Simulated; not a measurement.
# LiF: does the functional matter for S of holes?

Griceite (LiF) in the cubic space group Fm3̄m, with a = 4.028 Å. The same cell, computed in the unnamed code with LDA, PBE and PBEsol; rigid bands, constant relaxation time.

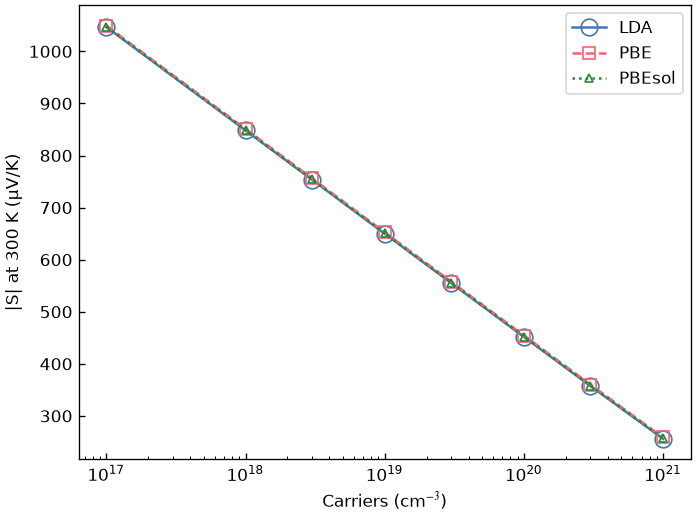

| functional | gap (eV) | |S| at 10²⁰ cm⁻³ (µV/K) |
| --- | --- | --- |
| LDA | 8.84 | 452 |
| PBE | 9.09 | 454 |
| PBEsol | 8.92 | 452 |

The gap ranges from 8.84 to 9.09 eV, but |S| of holes at 10²⁰ cm⁻³ differs by only 3 µV/K: with one kind of carrier S depends on the shape of its own band edge, not on the gap. A crystal with so wide a gap can hardly be doped like this; the curves show what its bands alone would give.

Wall times in the study that this comes from, which may hold more runs than are used here (unnamed code, LiF, 2 atoms, cutoff 420 eV), all on 4 threads of Arm Neoverse V2, shared host:

| run | level | k-mesh | dense mesh | runs | wall time |
| --- | --- | --- | --- | --- | --- |
| SCF | LDA | 8×8×8 | – | 1 | 0.69 s |
| SCF | LDA | 10×10×10 | – | 1 | 0.29 s |
| SCF, dense-mesh levels and bands, from a saved state | LDA | 10×10×10 | 24×24×24 | 1 | 0.86 s |
| SCF and states at listed k-points, from a saved state | LDA | 10×10×10 | – | 3 | 0.31 to 0.42 s each |
| SCF | PBE | 10×10×10 | – | 1 | 0.32 s |
| SCF, dense-mesh levels and bands, from a saved state | PBE | 10×10×10 | 24×24×24 | 1 | 0.88 s |
| SCF and states at listed k-points, from a saved state | PBE | 10×10×10 | – | 3 | 0.31 to 0.42 s each |
| SCF | PBEsol | 10×10×10 | – | 1 | 0.31 s |
| SCF, dense-mesh levels and bands, from a saved state | PBEsol | 10×10×10 | 24×24×24 | 1 | 0.88 s |
| SCF and states at listed k-points, from a saved state | PBEsol | 10×10×10 | – | 3 | 0.34 to 0.43 s each |
